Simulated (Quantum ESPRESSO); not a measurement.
# Band-structure run, with input and output: Cr3As (part 1 of 3)

System: Cr3As (Fm-3m, 4 atoms in the cell).
Method: Kohn-Sham DFT of a periodic cell, PBEsol, GBRV 1.5 PBEsol, spin-polarised (Quantum ESPRESSO 7.5).

The structure derives from a Materials Project entry.

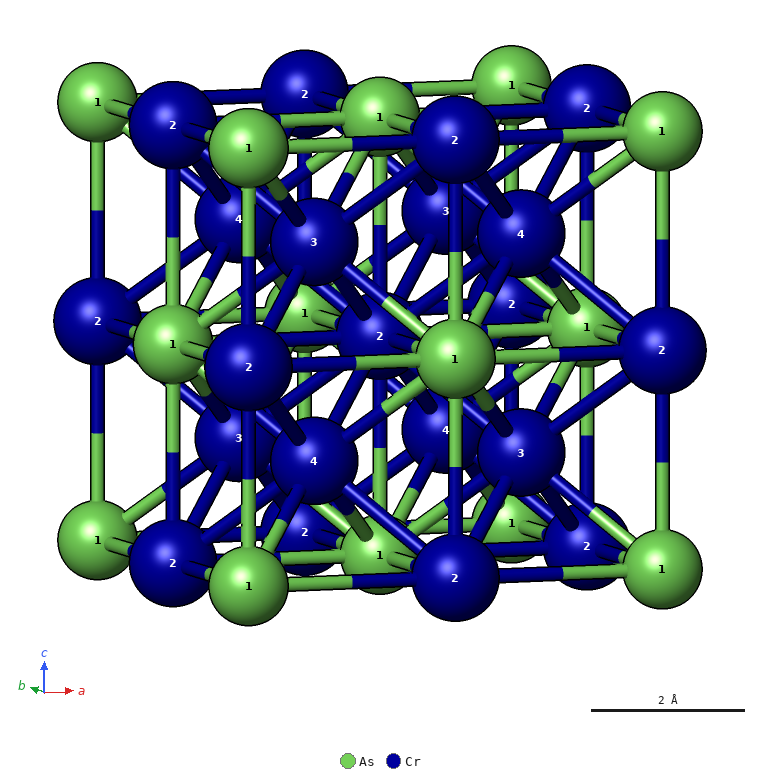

Fig. 1: The input geometry (ball-and-stick view of the cell 4 times as large as that of the calculation, set on its symmetry axes, seen slightly off an axis; atoms are numbered from 1 in the order of the input). Near neighbours in the crystal (not all of them lie inside the picture): As has 14 Cr at 2.50 to 2.89 Å; Cr has 6 As at 2.89 Å and 8 Cr at 2.50 Å; Cr has 4 As at 2.50 Å and 4 Cr at 2.50 Å.

## Input
```
&CONTROL
  calculation = 'scf'
  prefix = 'pwscf'
  outdir = './tmp'
  pseudo_dir = './pseudo'
  tprnfor = .true.
  tstress = .true.
  disk_io = 'low'
/
&SYSTEM
  ibrav = 0
  nat = 4
  ntyp = 2
  ecutwfc = 45
  ecutrho = 360
  nbnd = 36
  occupations = 'smearing'
  smearing = 'fd'
  degauss = 0.00367493
  nspin = 2
  starting_magnetization(1) = 0
  starting_magnetization(2) = 0.2143
/
&ELECTRONS
  conv_thr = 8d-10
  electron_maxstep = 120
  mixing_beta = 0.3
/
ATOMIC_SPECIES
As    74.9216 as_pbesol_v1.uspp.F.UPF
Cr    51.9961 cr_pbesol_v1.5.uspp.F.UPF
CELL_PARAMETERS angstrom
   0.0000000000    2.8872800000    2.8872800000
   2.8872800000    0.0000000000    2.8872800000
   2.8872800000    2.8872800000    0.0000000000
ATOMIC_POSITIONS crystal
As     0.0000000000    0.0000000000    0.0000000000
Cr     0.5000000000    0.5000000000    0.5000000000
Cr     0.7500000000    0.7500000000    0.7500000000
Cr     0.2500000000    0.2500000000    0.2500000000
K_POINTS automatic
8 8 8 0 0 0
```

## File bands.in
```
&CONTROL
  calculation = 'bands'
  prefix = 'pwscf'
  outdir = './tmp'
  pseudo_dir = './pseudo'
  disk_io = 'low'
  verbosity = 'high'
/
&SYSTEM
  ibrav = 0
  nat = 4
  ntyp = 2
  ecutwfc = 45
  ecutrho = 360
  nbnd = 36
  occupations = 'smearing'
  smearing = 'fd'
  degauss = 0.00367493
  nspin = 2
  starting_magnetization(1) = 0
  starting_magnetization(2) = 0.2143
/
&ELECTRONS
  conv_thr = 1d-08
  electron_maxstep = 120
  mixing_beta = 0.3
  diago_full_acc = .true.
  startingwfc = 'random'
/
ATOMIC_SPECIES
As    74.9216 as_pbesol_v1.uspp.F.UPF
Cr    51.9961 cr_pbesol_v1.5.uspp.F.UPF
CELL_PARAMETERS angstrom
   0.0000000000    2.8872800000    2.8872800000
   2.8872800000    0.0000000000    2.8872800000
   2.8872800000    2.8872800000    0.0000000000
ATOMIC_POSITIONS crystal
As     0.0000000000    0.0000000000    0.0000000000
Cr     0.5000000000    0.5000000000    0.5000000000
Cr     0.7500000000    0.7500000000    0.7500000000
Cr     0.2500000000    0.2500000000    0.2500000000
K_POINTS crystal
60
 0.0000000000  0.0000000000  0.0000000000 1
 0.0625000000  0.0000000000  0.0625000000 1
 0.1250000000  0.0000000000  0.1250000000 1
 0.1875000000  0.0000000000  0.1875000000 1
 0.2500000000  0.0000000000  0.2500000000 1
 0.3125000000  0.0000000000  0.3125000000 1
 0.3750000000  0.0000000000  0.3750000000 1
 0.4375000000  0.0000000000  0.4375000000 1
 0.5000000000  0.0000000000  0.5000000000 1
 0.5000000000  0.0625000000  0.5625000000 1
 0.5000000000  0.1250000000  0.6250000000 1
 0.5000000000  0.1875000000  0.6875000000 1
 0.5000000000  0.2500000000  0.7500000000 1
 0.4375000000  0.3125000000  0.7500000000 1
 0.3750000000  0.3750000000  0.7500000000 1
 0.3375000000  0.3375000000  0.6750000000 1
 0.3000000000  0.3000000000  0.6000000000 1
 0.2625000000  0.2625000000  0.5250000000 1
 0.2250000000  0.2250000000  0.4500000000 1
 0.1875000000  0.1875000000  0.3750000000 1
 0.1500000000  0.1500000000  0.3000000000 1
 0.1125000000  0.1125000000  0.2250000000 1
 0.0750000000  0.0750000000  0.1500000000 1
 0.0375000000  0.0375000000  0.0750000000 1
 0.0000000000  0.0000000000  0.0000000000 1
 0.0625000000  0.0625000000  0.0625000000 1
 0.1250000000  0.1250000000  0.1250000000 1
 0.1875000000  0.1875000000  0.1875000000 1
 0.2500000000  0.2500000000  0.2500000000 1
 0.3125000000  0.3125000000  0.3125000000 1
 0.3750000000  0.3750000000  0.3750000000 1
 0.4375000000  0.4375000000  0.4375000000 1
 0.5000000000  0.5000000000  0.5000000000 1
 0.5250000000  0.4500000000  0.5250000000 1
 0.5500000000  0.4000000000  0.5500000000 1
 0.5750000000  0.3500000000  0.5750000000 1
 0.6000000000  0.3000000000  0.6000000000 1
 0.6250000000  0.2500000000  0.6250000000 1
 0.5833333333  0.2500000000  0.6666666667 1
 0.5416666667  0.2500000000  0.7083333333 1
 0.5000000000  0.2500000000  0.7500000000 1
 0.5000000000  0.2857142857  0.7142857143 1
 0.5000000000  0.3214285714  0.6785714286 1
 0.5000000000  0.3571428571  0.6428571429 1
 0.5000000000  0.3928571429  0.6071428571 1
 0.5000000000  0.4285714286  0.5714285714 1
 0.5000000000  0.4642857143  0.5357142857 1
 0.5000000000  0.5000000000  0.5000000000 1
 0.4821428571  0.4821428571  0.5357142857 1
 0.4642857143  0.4642857143  0.5714285714 1
 0.4464285714  0.4464285714  0.6071428571 1
 0.4285714286  0.4285714286  0.6428571429 1
 0.4107142857  0.4107142857  0.6785714286 1
 0.3928571429  0.3928571429  0.7142857143 1
 0.3750000000  0.3750000000  0.7500000000 1
 0.6250000000  0.2500000000  0.6250000000 1
 0.5937500000  0.1875000000  0.5937500000 1
 0.5625000000  0.1250000000  0.5625000000 1
 0.5312500000  0.0625000000  0.5312500000 1
 0.5000000000  0.0000000000  0.5000000000 1
```

Launched with:
```bash
OMP_NUM_THREADS=1 mpirun -n 2 pw.x -nk 2 -in pw.in > pw.out
OMP_NUM_THREADS=1 mpirun -n 2 pw.x -nk 2 -in bands.in > bands.out
```

## What the program printed
```
This program is part of the open-source Quantum ESPRESSO suite
     for quantum simulation of materials; please cite
         "P. Giannozzi et al., J. Phys.:Condens. Matter 21 395502 (2009);
         "P. Giannozzi et al., J. Phys.:Condens. Matter 29 465901 (2017);
         "P. Giannozzi et al., J. Chem. Phys. 152 154105 (2020);
          URL
     in publications or presentations arising from this work. More details at

     Message from routine setup:
     using ibrav=0 with symmetry is DISCOURAGED, use correct ibrav instead

     K-points division:     npool     =       2
     Subspace diagonalization in iterative solution of the eigenvalue problem:
     a serial algorithm will be used

     G-vector sticks info
     --------------------
     sticks:   dense  smooth     PW     G-vecs:    dense   smooth      PW
     Sum        1483     745    223                37461    13323    2229

     Using Slab Decomposition

     bravais-lattice index     =            0
     lattice parameter (alat)  =       7.7162  a.u.
     unit-cell volume          =     324.8578 (a.u.)^3
     number of atoms/cell      =            4
     number of atomic types    =            2
     number of electrons       =        47.00
     number of Kohn-Sham states=           36
     kinetic-energy cutoff     =      45.0000  Ry
     charge density cutoff     =     360.0000  Ry
     scf convergence threshold =      8.0E-10
     mixing beta               =       0.3000
     number of iterations used =            8  plain     mixing
     Exchange-correlation= SLA  PW   PSX  PSC
                           (   1   4  10   8   0   0   0)

     celldm(1)=   7.716187  celldm(2)=   0.000000  celldm(3)=   0.000000
     celldm(4)=   0.000000  celldm(5)=   0.000000  celldm(6)=   0.000000

     crystal axes: (cart. coord. in units of alat)
               a(1) = (   0.000000   0.707107   0.707107 )
               a(2) = (   0.707107   0.000000   0.707107 )
               a(3) = (   0.707107   0.707107   0.000000 )

     reciprocal axes: (cart. coord. in units 2 pi/alat)
               b(1) = ( -0.707107  0.707107  0.707107 )
               b(2) = (  0.707107 -0.707107  0.707107 )
               b(3) = (  0.707107  0.707107 -0.707107 )

     PseudoPot. # 1 for As read from file:
     as_pbesol_v1.uspp.F.UPF
     Pseudo is Ultrasoft + core correction, Zval =  5.0
     Generated by new atomic code, or converted to UPF format
     Using radial grid of  875 points,  6 beta functions with:
                l(1) =   0
                l(2) =   0
                l(3) =   1
                l(4) =   1
                l(5) =   2
                l(6) =   2
     Q(r) pseudized with  8 coefficients,  rinner =    1.300   1.300   1.300
                                                       1.300   1.300

     PseudoPot. # 2 for Cr read from file:
     cr_pbesol_v1.5.uspp.F.UPF
     Pseudo is Ultrasoft + core correction, Zval = 14.0
     Generated by new atomic code, or converted to UPF format
     Using radial grid of  857 points,  6 beta functions with:
                l(1) =   0
                l(2) =   0
                l(3) =   1
                l(4) =   1
                l(5) =   2
                l(6) =   2
     Q(r) pseudized with  8 coefficients,  rinner =    0.950   0.950   0.950
                                                       0.950   0.950

     atomic species   valence    mass     pseudopotential
     As                5.00    74.92160     As( 1.00)
     Cr               14.00    51.99610     Cr( 1.00)

     Starting magnetic structure
     atomic species   magnetization
     As              0.000
     Cr              0.214

     48 Sym. Ops., with inversion, found

   Cartesian axes

     site n.     atom                  positions (alat units)
         1        As     tau(   1) = (   0.0000000   0.0000000   0.0000000  )
         2        Cr     tau(   2) = (   0.7071068   0.7071068   0.7071068  )
         3        Cr     tau(   3) = (   1.0606602   1.0606602   1.0606602  )
         4        Cr     tau(   4) = (   0.3535534   0.3535534   0.3535534  )

     number of k points=    29  Fermi-Dirac smearing, width (Ry)=  0.0037
                       cart. coord. in units 2pi/alat
        k(    1) = (   0.0000000   0.0000000   0.0000000), wk =   0.0019531
        k(    2) = (   0.0883883   0.0883883  -0.0883883), wk =   0.0156250
        k(    3) = (   0.1767767   0.1767767  -0.1767767), wk =   0.0156250
        k(    4) = (   0.2651650   0.2651650  -0.2651650), wk =   0.0156250
        k(    5) = (  -0.3535534  -0.3535534   0.3535534), wk =   0.0078125
        k(    6) = (   0.1767767   0.0000000   0.0000000), wk =   0.0117188
        k(    7) = (   0.2651650   0.0883883  -0.0883883), wk =   0.0468750
        k(    8) = (   0.3535534   0.1767767  -0.1767767), wk =   0.0468750
        k(    9) = (  -0.2651650  -0.4419417   0.4419417), wk =   0.0468750
        k(   10) = (  -0.1767767  -0.3535534   0.3535534), wk =   0.0468750
        k(   11) = (  -0.0883883  -0.2651650   0.2651650), wk =   0.0468750
        k(   12) = (   0.0000000  -0.1767767   0.1767767), wk =   0.0234375
        k(   13) = (   0.3535534   0.0000000   0.0000000), wk =   0.0117188
        k(   14) = (   0.4419417   0.0883883  -0.0883883), wk =   0.0468750
        k(   15) = (  -0.1767767  -0.5303301   0.5303301), wk =   0.0468750
        k(   16) = (  -0.0883883  -0.4419417   0.4419417), wk =   0.0468750
        k(   17) = (   0.0000000  -0.3535534   0.3535534), wk =   0.0234375
        k(   18) = (   0.5303301  -0.0000000   0.0000000), wk =   0.0117188
        k(   19) = (  -0.0883883  -0.6187184   0.6187184), wk =   0.0468750
        k(   20) = (   0.0000000  -0.5303301   0.5303301), wk =   0.0234375
        k(   21) = (  -0.7071068   0.0000000   0.0000000), wk =   0.0058594
        k(   22) = (   0.3535534   0.1767767   0.0000000), wk =   0.0468750
        k(   23) = (  -0.2651650  -0.4419417   0.6187184), wk =   0.0937500
        k(   24) = (  -0.1767767  -0.3535534   0.5303301), wk =   0.0468750
        k(   25) = (  -0.1767767  -0.5303301   0.7071068), wk =   0.0468750
        k(   26) = (  -0.0883883  -0.4419417   0.6187184), wk =   0.0937500
        k(   27) = (   0.0000000  -0.3535534   0.5303301), wk =   0.0468750
        k(   28) = (  -0.7071068   0.1767767  -0.0000000), wk =   0.0234375
        k(   29) = (  -0.7071068   0.3535534   0.0000000), wk =   0.0117188

     Dense  grid:    37461 G-vectors     FFT dimensions: (  48,  48,  48)

     Smooth grid:    13323 G-vectors     FFT dimensions: (  36,  36,  36)

     Check: negative core charge=   -0.000006
     Generating pointlists ...
     new r_m :   0.2526 (alat units)  1.9491 (a.u.) for type    1
     new r_m :   0.2526 (alat units)  1.9491 (a.u.) for type    2

     Initial potential from superposition of free atoms

     starting charge      43.9997, renormalised to      47.0000

     negative rho (up, down):  1.613E-03 1.041E-03
     Starting wfcs are   34 randomized atomic wfcs +    2 random wfcs

     Self-consistent Calculation

     iteration #  1     ecut=    45.00 Ry     beta= 0.30
     Davidson diagonalization with overlap
     ethr =  1.00E-02,  avg # of iterations =  4.9

     negative rho (up, down):  1.707E-03 1.553E-03

     total energy              =    -564.93031324 Ry
     estimated scf accuracy    <       6.05192208 Ry

     total magnetization       =     2.91 Bohr mag/cell
     absolute magnetization    =     2.96 Bohr mag/cell

     iteration #  2     ecut=    45.00 Ry     beta= 0.30
     Davidson diagonalization with overlap
     ethr =  1.00E-02,  avg # of iterations =  2.0

     negative rho (up, down):  1.321E-03 1.723E-03

     total energy              =    -566.01729567 Ry
     estimated scf accuracy    <       0.30368558 Ry

     total magnetization       =     4.01 Bohr mag/cell
     absolute magnetization    =     4.17 Bohr mag/cell

     iteration #  3     ecut=    45.00 Ry     beta= 0.30
     Davidson diagonalization with overlap
     ethr =  6.46E-04,  avg # of iterations =  2.1

     negative rho (up, down):  9.628E-04 1.861E-03

     total energy              =    -566.05663263 Ry
     estimated scf accuracy    <       0.10567448 Ry

     total magnetization       =     3.79 Bohr mag/cell
     absolute magnetization    =     3.90 Bohr mag/cell

     iteration #  4     ecut=    45.00 Ry     beta= 0.30
     Davidson diagonalization with overlap
     ethr =  2.25E-04,  avg # of iterations =  2.2

     negative rho (up, down):  8.184E-04 1.903E-03

     total energy              =    -566.04213864 Ry
     estimated scf accuracy    <       1.51733011 Ry

     total magnetization       =     1.65 Bohr mag/cell
     absolute magnetization    =     1.99 Bohr mag/cell

     iteration #  5     ecut=    45.00 Ry     beta= 0.30
     Davidson diagonalization with overlap
     ethr =  2.25E-04,  avg # of iterations =  1.6

     negative rho (up, down):  4.694E-04 2.001E-03

     total energy              =    -566.10369604 Ry
     estimated scf accuracy    <       0.04314384 Ry

     total magnetization       =     3.01 Bohr mag/cell
     absolute magnetization    =     3.11 Bohr mag/cell

     iteration #  6     ecut=    45.00 Ry     beta= 0.30
     Davidson diagonalization with overlap
     ethr =  9.18E-05,  avg # of iterations =  2.5

     negative rho (up, down):  4.683E-04 1.963E-03

     total energy              =    -566.11445914 Ry
     estimated scf accuracy    <       0.02014724 Ry

     total magnetization       =     2.33 Bohr mag/cell
     absolute magnetization    =     2.42 Bohr mag/cell

     iteration #  7     ecut=    45.00 Ry     beta= 0.30
     Davidson diagonalization with overlap
     ethr =  4.29E-05,  avg # of iterations =  1.0

     negative rho (up, down):  7.331E-04 1.765E-03

     total energy              =    -566.11899889 Ry
     estimated scf accuracy    <       0.00899018 Ry

     total magnetization       =     2.14 Bohr mag/cell
     absolute magnetization    =     2.23 Bohr mag/cell

     iteration #  8     ecut=    45.00 Ry     beta= 0.30
     Davidson diagonalization with overlap
     ethr =  1.91E-05,  avg # of iterations =  1.5

     negative rho (up, down):  9.918E-04 1.550E-03

     total energy              =    -566.11820567 Ry
     estimated scf accuracy    <       0.05385805 Ry

     total magnetization       =     1.59 Bohr mag/cell
     absolute magnetization    =     1.69 Bohr mag/cell

     iteration #  9     ecut=    45.00 Ry     beta= 0.30
     Davidson diagonalization with overlap
     ethr =  1.91E-05,  avg # of iterations =  1.6

     negative rho (up, down):  1.015E-03 1.529E-03

     total energy              =    -566.12222575 Ry
     estimated scf accuracy    <       0.00130608 Ry

     total magnetization       =     1.32 Bohr mag/cell
     absolute magnetization    =     1.39 Bohr mag/cell

     iteration # 10     ecut=    45.00 Ry     beta= 0.30
     Davidson diagonalization with overlap
     ethr =  2.78E-06,  avg # of iterations =  1.6

     negative rho (up, down):  1.038E-03 1.491E-03

     total energy              =    -566.12204433 Ry
     estimated scf accuracy    <       0.00317343 Ry

     total magnetization       =     1.22 Bohr mag/cell
     absolute magnetization    =     1.29 Bohr mag/cell

     iteration # 11     ecut=    45.00 Ry     beta= 0.30
     Davidson diagonalization with overlap
     ethr =  2.78E-06,  avg # of iterations =  1.6

     negative rho (up, down):  1.068E-03 1.455E-03

     total energy              =    -566.12260881 Ry
     estimated scf accuracy    <       0.00147505 Ry

     total magnetization       =     1.00 Bohr mag/cell
     absolute magnetization    =     1.04 Bohr mag/cell

     iteration # 12     ecut=    45.00 Ry     beta= 0.30
     Davidson diagonalization with overlap
     ethr =  2.78E-06,  avg # of iterations =  1.5

     negative rho (up, down):  1.074E-03 1.449E-03

     total energy              =    -566.12283065 Ry
     estimated scf accuracy    <       0.00003965 Ry

     total magnetization       =     0.89 Bohr mag/cell
     absolute magnetization    =     0.93 Bohr mag/cell

     iteration # 13     ecut=    45.00 Ry     beta= 0.30
     Davidson diagonalization with overlap
     ethr =  8.44E-08,  avg # of iterations =  3.0

     negative rho (up, down):  1.069E-03 1.453E-03

     total energy              =    -566.12287212 Ry
     estimated scf accuracy    <       0.00009075 Ry

     total magnetization       =     0.85 Bohr mag/cell
     absolute magnetization    =     0.88 Bohr mag/cell

     iteration # 14     ecut=    45.00 Ry     beta= 0.30
     Davidson diagonalization with overlap
     ethr =  8.44E-08,  avg # of iterations =  1.0

     negative rho (up, down):  1.068E-03 1.453E-03

     total energy              =    -566.12288025 Ry
     estimated scf accuracy    <       0.00003276 Ry

     total magnetization       =     0.85 Bohr mag/cell
     absolute magnetization    =     0.87 Bohr mag/cell

     iteration # 15     ecut=    45.00 Ry     beta= 0.30
     Davidson diagonalization with overlap
     ethr =  6.97E-08,  avg # of iterations =  1.0

     negative rho (up, down):  1.065E-03 1.453E-03

     total energy              =    -566.12286898 Ry
     estimated scf accuracy    <       0.00003126 Ry

     total magnetization       =     0.85 Bohr mag/cell
     absolute magnetization    =     0.87 Bohr mag/cell
```

Time and hardware: the PBEsol band structure behind this (4 atoms in its input) took 2.1 min of wall time on 2 MPI ranks of Intel Xeon 6975P-C (Granite Rapids). The host was shared, so the time is rough.
